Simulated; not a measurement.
Single-point calculation of Ti₃Al₅

- system: Ti₃Al₅ (8 atoms in the cell)
- method: DFT PBE, scalar-relativistic, plane waves, PAW, no spin polarisation

The structure derives from a Materials Project entry. It belongs to a series of runs on one base structure; here: atoms and cell displaced at random, cutoff 600 eV. Figures and captions count atoms from 1; the log counts them from 0 in places.

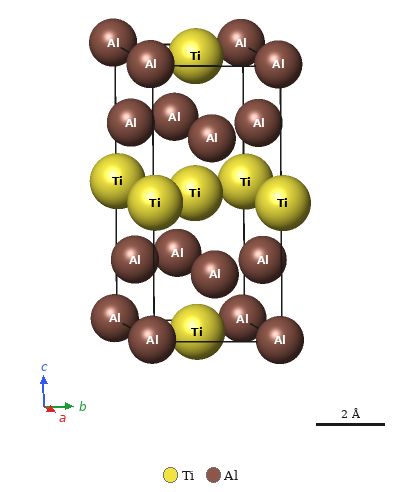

**Figure 1.** The input geometry (spheres-only view of the cell of the calculation, set on other vectors, seen slightly off an axis). An atom can appear more than once, as a periodic image.

The input
```yaml
crystal:
  lattice:
    - [3.9530518922, -0.008935097, 0.1005203087]
    - [-0.008935097, 3.9370432827, 0.040837869]
    - [0.2148529387, 0.0872871987, 8.2548719221]
  atoms:
    - { symbol: Ti, position: [0.0122799727, 0.0064312272, 0.4961120666] }
    - { symbol: Ti, position: [0.4791321974, 0.5129775872, 0.0023034471] }
    - { symbol: Ti, position: [0.4718698172, 0.501870316, 0.5002782004] }
    - { symbol: Al, position: [-0.0180805594, 0.4705008892, 0.2472518695] }
    - { symbol: Al, position: [-0.0061272336, 0.5174100955, 0.7402659765] }
    - { symbol: Al, position: [0.4572386899, 0.0114413318, 0.26135113] }
    - { symbol: Al, position: [0.473779915, 0.0123854919, 0.7548980903] }
    - { symbol: Al, position: [-0.0119153351, -0.0134618292, -0.0053879257] }
basis:
  ecutwfc: 600
kpoints:
  mp_grid: { grid: [8, 8, 4] }
hamiltonian:
  xc: pbe
scf:
  occupations: { method: gaussian, width: 0.1 }
output:
  forces: true
  stress: true
  eigenvalues: true
```

Launched with:
```bash
dft run input.yaml --threads 2 --pin off --max-ram 5120MiB --backend cpu --events-out ev --progress --plain --runs-dir out
```

Output
```
Engine: dft, x86_64-unknown-linux-gnu
Pseudopotentials: kind: paw
Pseudopotential: Ti, paw, valence charge 12, recommended cutoff 420 eV (normal), Ti.paw
Pseudopotential: Al, paw, valence charge 3, recommended cutoff 420 eV (normal), Al.paw
Functional definition: PBE
  parameter kappa = 0.804
  parameter beta = 0.06672455060314922
  exchange = pbe_x(kappa = kappa, mu = beta*pi^2/3)
  correlation = pbe_c(beta = beta)
Crystal: 8 atoms, lattice volume = 128.373 Å³
Basis set: ecut = 600 eV, 4291 PW (Γ), exchange–correlation on 64×64×144 points (8 copies of the dense FFT grid, shifted against one another)
Bands: 34, of which v1, the nominal top of the filled ones, is band 26 counted from 1 (25 counted from 0)
Symmetry: 1 space group operations
Space group: P1 (ITA 1), of the structure as read, at distance tolerance 5.0e-5 Å
k-points: 132 of 256 (time reversal used)
Non-local potential: Ti, projectors of the file, l = 0: 3, l = 1: 2, l = 2: 3, l = 3: 1
Non-local potential: Al, projectors of the file, l = 0: 2, l = 1: 2, l = 2: 1
PAW form: soft (Blöchl's): semilocal exchange-correlation on the pseudo side does not see the compensation charge
PAW one-centre angular grid: Ti, 590 points (default); XC on 64 Gauss nodes
PAW one-centre angular grid: Al, 110 points (default); XC on 64 Gauss nodes
Initial density: superposition of atomic densities (neutral atoms: chi_scale 0, normalization atom), corrected by the library's trained network
Initial wavefunctions: pseudopotential atomic-orbital guess
Functional: x = pbe(κ = 0.804, μ = 0.2195149727645171), c = pbe(β = 0.06672455060314922)
SCF iter   1: F=—  HF=-10189.206603 eV  |F-HF|=—  |Δ(HF+E_count)|=         —  Δρ=1.25e-2  dr2=6.83e-1  ethr=1.77e-3  ⟨swp⟩=6.6  Hψ=21125  notcnv=0
preconditioner: auto → Kerker (q_TF=auto, 2.339 Å⁻¹)  [metal: Δε(μ)=0.001 eV  Ē_g=4.596 eV  σ=0.100 eV  W_gap=0.01  n_scr=30 (ndim 8)  ℏωp=17.0 eV  f_vac=0.000  D(μ)=5.97/eV (n_scr^D=54)]
SCF iter   2: F=—  HF=-10189.177744 eV  |F-HF|=—  |Δ(HF+E_count)|=   2.89e-2  Δρ=5.65e-3  dr2=1.55e-1  ethr=1.34e-3  ⟨swp⟩=1.2  Hψ=5576  notcnv=0  defer=18
SCF iter   3: F=—  HF=-10189.169763 eV  |F-HF|=—  |Δ(HF+E_count)|=   7.98e-3  Δρ=7.82e-4  dr2=7.18e-4  ethr=3.04e-4  ⟨swp⟩=2.0  Hψ=4504  notcnv=0  defer=112
SCF iter   4: F=—  HF=-10189.169756 eV  |F-HF|=—  |Δ(HF+E_count)|=   6.74e-6  Δρ=2.60e-4  dr2=1.83e-4  ethr=1.41e-6  ⟨swp⟩=2.0  Hψ=5612  notcnv=0  defer=112
SCF iter   5: F=—  HF=-10189.169736 eV  |F-HF|=—  |Δ(HF+E_count)|=   1.97e-5  Δρ=5.78e-5  dr2=1.45e-5  ethr=3.58e-7  ⟨swp⟩=2.0  Hψ=5169  notcnv=0  defer=112
SCF iter   6: F=—  HF=-10189.169798 eV  |F-HF|=—  |Δ(HF+E_count)|=   6.15e-5  Δρ=1.52e-5  dr2=4.31e-7  ethr=2.85e-8  ⟨swp⟩=2.1  Hψ=5574  notcnv=0  defer=246
SCF iter   7: F=-10189.169797 eV  HF=-10189.169797 eV  |F-HF|=2.09e-8  |Δ(HF+E_count)|=   2.92e-8  Δρ=4.42e-6  dr2=2.81e-8  ethr=1.96e-10  ⟨swp⟩=9.3  Hψ=18777  notcnv=0
SCF 1 converged in 7 iterations: F = -10189.169797 eV  dr2 = 2.81e-8
  greatest PAW one-centre occupation: 0.999 electrons in one spin orbital (limit 2), on the Ti atom at site 0 (counted from 0), in its partial waves of l = 0
```

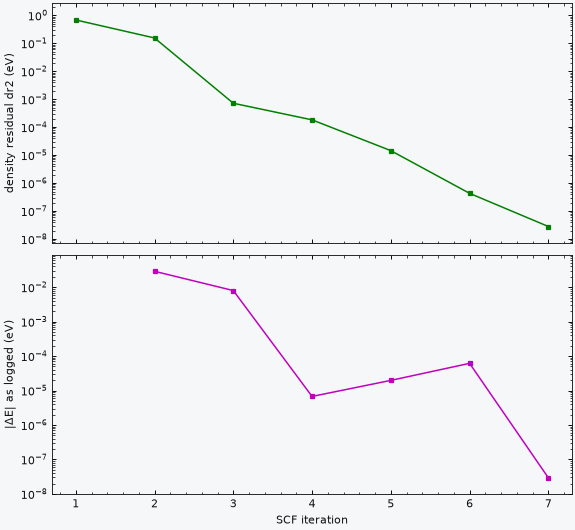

**Figure 2.** Convergence of the self-consistent field: density residual dr2 and size of the energy change against the SCF iteration. The residual falls at every step.

```
SCF converged after 7 iterations
Free energy (F): -10189.169797 eV
Harris-Foulkes:  -10189.169797 eV  (|F-HF|=2.09e-8)
Internal energy: -10189.137353 eV  (E = F + TS)
E sigma→0 (E₀):  -10189.153575 eV
Entropy (-TS):   -0.032445 eV (-4.056 meV/atom)
Fermi energy:    10.358547 eV
--- Per-component energies (eV) ---
  E_band       = -486.821943
  E_kinetic    = 938.430981
  E_local      = -3706.264012  (includes V_loc(G=0)·N_el)
  E_nonlocal   = 79.235047
  E_hartree    = 1625.336790
  E_xc         = -493.824020
  E_vxc        = -514.267771  (∫ρ·V_xc dr)
  E_paw        = -5482.392421  (= ΣΔE_a)
  E_vpaw       = -534.621431  (= ΣTr[D̂ρ^β])
  E_aug_tail   = 0.000070  (compensation charges beyond the density's cutoff)
  E_ewald      = -3149.659788
  E_smearing   = -0.032445  (= −TS)
  E_closure    = -0.000000  (closes the sum)
  Σ components = -10189.169797   (vs F -10189.169797, Δ=0.00e0)
--- Forces (eV/Å), atoms counted from 1 ---
  atom   1  Ti    -1.74629341    -0.16213935     0.90474768
  atom   2  Ti     0.32642218    -0.58858420    -0.21888396
  atom   3  Ti     1.07889403     0.17965782    -0.20186796
  atom   4  Al    -0.22608119     0.87524974     0.18619752
  atom   5  Al    -0.53907069    -0.31593142     0.52835209
  atom   6  Al     1.03332192    -0.50663644    -0.99771238
  atom   7  Al     0.45991628    -0.05012043    -0.54399000
  atom   8  Al    -0.38708801     0.56850404     0.34314566
  max |Σ_I F_I| component: 2.11e-5 eV/Å
--- Stress (GPa, compression-positive) ---
        1.186566       0.111742      -5.909426
        0.111742       0.468014      -2.320993
       -5.909426      -2.320994       3.441289
  P = ⅓ Tr σ = 1.6986 GPa (16.986 kbar)
--- Band table (eV; the first three rows and the last of 132) ---
  k-point 0: bands = ["-46.3916", "-46.2024", "-45.8739", "-22.6988", "-22.6859", "-22.6669", "-22.6245", "-22.5697", "-22.5532", "-22.2533", "-22.0358", "-22.0046", "0.6039", "2.3071", "3.9395", "7.3501", "8.0955", "8.3197", "8.3712", "8.5201", "8.9481", "9.2974", "9.3669", "9.6098", "10.1681", "10.5319", "10.5465", "10.9833", "11.4362", "11.8858", "12.4673", "12.5077", "12.5974", "13.0174"]
  k-point 1: bands = ["-46.3916", "-46.2024", "-45.8739", "-22.6987", "-22.6859", "-22.6667", "-22.6248", "-22.5697", "-22.5532", "-22.2533", "-22.0358", "-22.0046", "0.7161", "1.9156", "4.5501", "7.1676", "7.4069", "8.3130", "8.3916", "8.4723", "9.2024", "9.2576", "9.5552", "9.6070", "10.3087", "10.6748", "10.7197", "11.0087", "11.1313", "12.0412", "12.4120", "12.4458", "12.6005", "12.7293"]
  k-point 2: bands = ["-46.3916", "-46.2024", "-45.8739", "-22.6986", "-22.6859", "-22.6665", "-22.6252", "-22.5697", "-22.5532", "-22.2533", "-22.0358", "-22.0046", "0.8950", "1.5448", "5.4395", "6.1684", "7.4362", "8.2752", "8.4164", "8.4566", "9.1261", "9.1746", "9.6033", "10.0312", "10.3443", "10.6207", "10.8459", "11.0216", "11.1020", "12.0593", "12.1635", "12.3300", "12.5441", "12.8295"]
  k-point 131: bands = ["-46.3901", "-46.1844", "-45.8894", "-22.7084", "-22.7021", "-22.6696", "-22.6478", "-22.6312", "-22.5982", "-22.2634", "-21.9846", "-21.9668", "4.4115", "5.0862", "5.1523", "5.6621", "5.7887", "6.0352", "6.3542", "6.5428", "7.9753", "7.9949", "9.1223", "9.2924", "9.5781", "9.6271", "9.9484", "11.6637", "11.6814", "11.9170", "12.1097", "12.3194", "12.5845", "12.6616"]
```

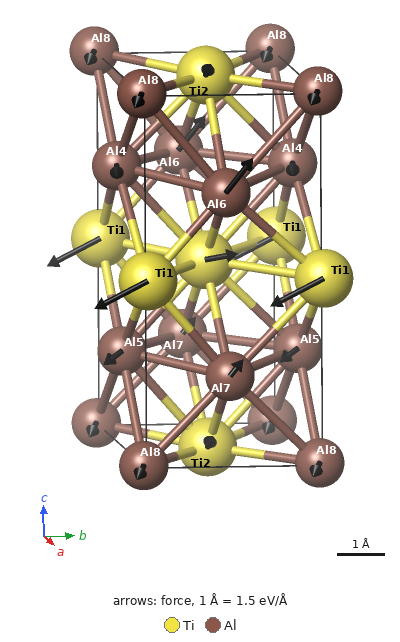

**Figure 3.** Forces on the atoms as black arrows (ball-and-stick view of the cell of the calculation, set on other vectors, seen slightly off an axis; atoms are numbered from 1 in the order of the input). The largest act on Ti1 (1.97 eV/Å); Al6 (1.52 eV/Å); Ti3 (1.11 eV/Å); Al4 (0.92 eV/Å), among others. The geometry is not a stationary point of this energy.

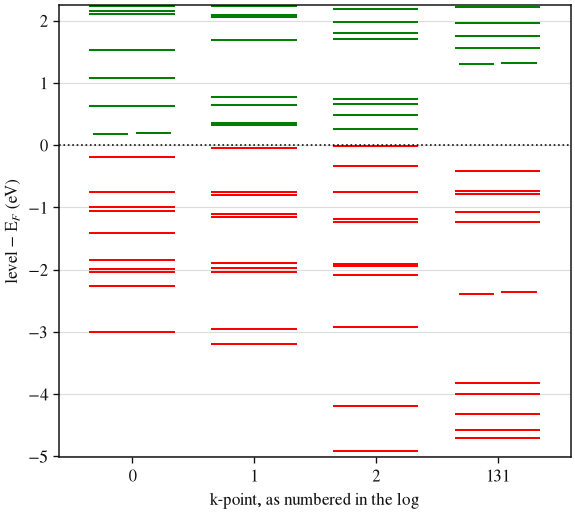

**Figure 4.** Kohn–Sham levels near the Fermi level (dotted) at the few k-points that the log prints; levels within 0.02 eV of each other stand side by side. The system is metallic on the full mesh.

Results in brief

| quantity | value |
| --- | --- |
| outcome | converged |
| space group (tolerance 0.01 Å) | P1 (1) |
| electrons treated | 51 |
| free energy | −10189.1698 eV |
| Fermi energy | 10.359 eV |
| gap on the k-point mesh | none (metallic) |
| pressure | 1.70 GPa |
| largest force (length of the vector) | 1.973 eV/Å |
| hardware | 2 threads of Intel Xeon @ 2.50GHz (Skylake/Cascade Lake), 189 GiB of memory available, shared host |
| wall time | 67 s (CPU time 2.2 min) |
| peak memory | 0.95 GiB |
